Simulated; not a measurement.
# Tc: phonons at three volumes

Tc (space group Fm3̄m, No. 225); a = 3.832 Å. Phonons computed with PBEsol in the unnamed code at this volume V and at 0.97 and 1.03 V.

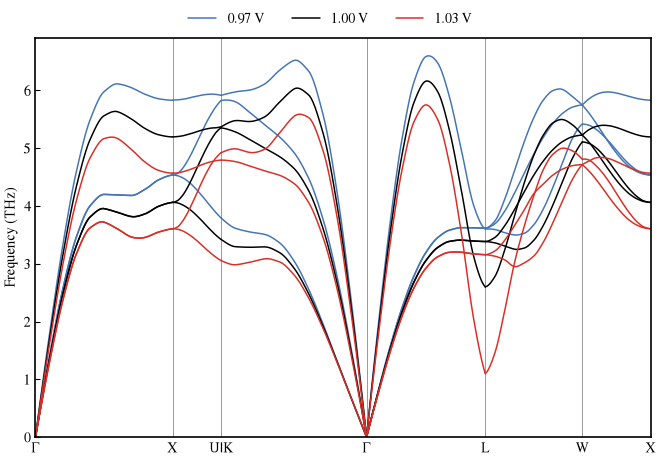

From 97 to 103 % of the volume the highest frequency goes from 6.59 THz to 5.75 THz. Every branch softens as the crystal expands.

Tc normally takes another structure (P6₃/mmc).

The underlying crystal structure is not the ambient form of Tc, or its cell was measured under non-ambient conditions.

Wall times in the study that this comes from, which may hold more runs than are used here (unnamed code, PBEsol, Tc, 1 atom, cutoff 500 eV), all on 4 threads of Intel Xeon Platinum 8488C (Sapphire Rapids), shared host:

| run | k-mesh | q-mesh | runs | wall time |
| --- | --- | --- | --- | --- |
| SCF | 8×8×8 | – | 1 | 0.22 s |
| cell relaxation | 8×8×8 | – | 1 | 0.81 s |
| cell relaxation | 18×18×18 | – | 1 | 2.2 s |
| cell relaxation | 20×20×20 | – | 1 | 2.8 s |
| DFPT phonons | 20×20×20 | 4×4×4 | 3 | 2 to 2.4 min each |
| SCF | 20×20×20 | – | 2 | 0.64 to 0.69 s each |
